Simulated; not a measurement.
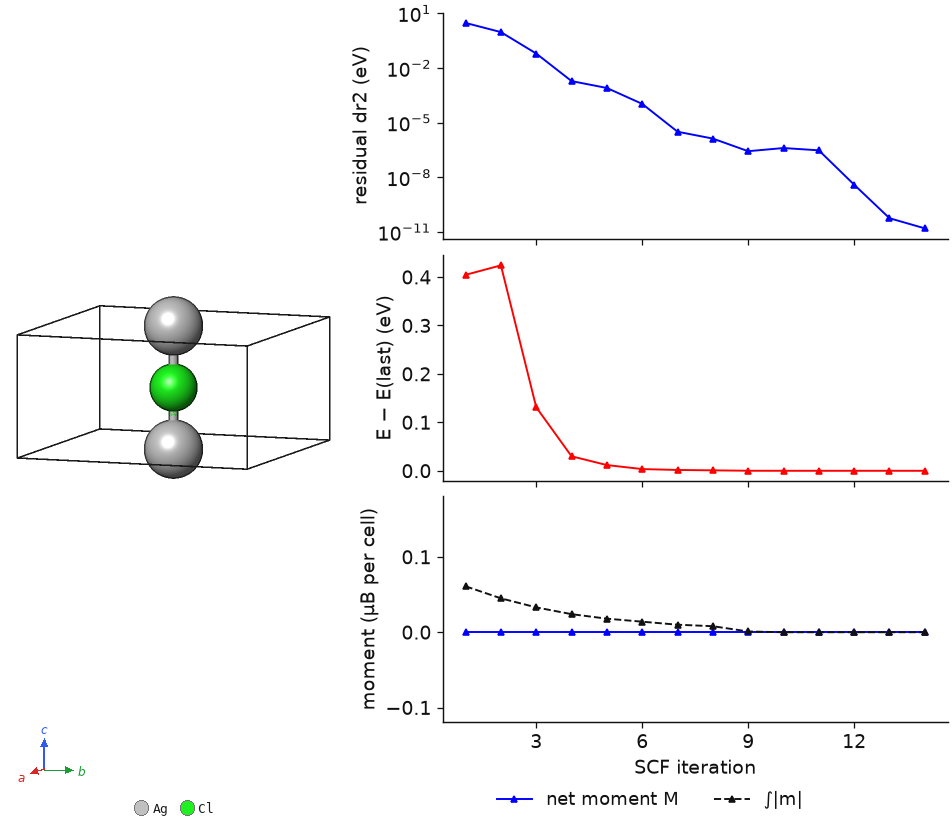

Beside the plot: the structure.

The plot shows the SCF iterations of a calculation: density residual dr2, Harris–Foulkes energy less its last value, magnetic moments. dr2 is the charge part; the magnetisation has a residual of its own.

AgCl (2 atoms in the cell), run with an electronic-structure code.

```
crystal:
  lattice:
    - [4.762593, 0.0, 0.0]
    - [0.0, 4.9213461, 0.0]
    - [0.0, 0.0, 2.49436107]
  atoms:
    - { symbol: Ag, position: [0.5, 0.5, 0.0], spin: 0.5 }
    - { symbol: Cl, position: [0.5, 0.5, 0.5], spin: 0.5 }
basis:
  ecutwfc: 420
kpoints:
  mp_grid: { grid: [1, 1, 13] }
hamiltonian:
  xc: pbe
scf:
  occupations: { method: gaussian, width: 0.05 }
  max_iter: 50
output:
  forces: true
  eigenvalues: true
  stress: true
magnetization:
  spin_polarized: true
```

Launched with:
```bash
dft run input.yaml --threads 2 --pin off --max-ram 5120MiB --backend cpu --events-out ev --progress --plain --runs-dir out
```

**How did this run end?**

Converged, in 14 iterations. The residual falls almost steadily, with no more than small rises or pauses. The program keeps the magnetisation out of the quasi-Newton mixer until iteration 7 and then restarts the mixer with it.

**What happens to the magnetisation?**

The net moment stays at 0.00 μB per cell. ∫|m| ends at 0.0 μB, so the magnetism dies out.

**Is anything amiss with this input?**

The input holds a fault (a lattice far too small). The SCF closed all the same, which doesn't make the results meaningful for the real system.

The run behind this (2 atoms in its input) needed 1.3 s of wall time on 2 threads of Arm Neoverse V1, with a peak memory of 0.27 GiB. The host was shared with other jobs. The program was a development build.
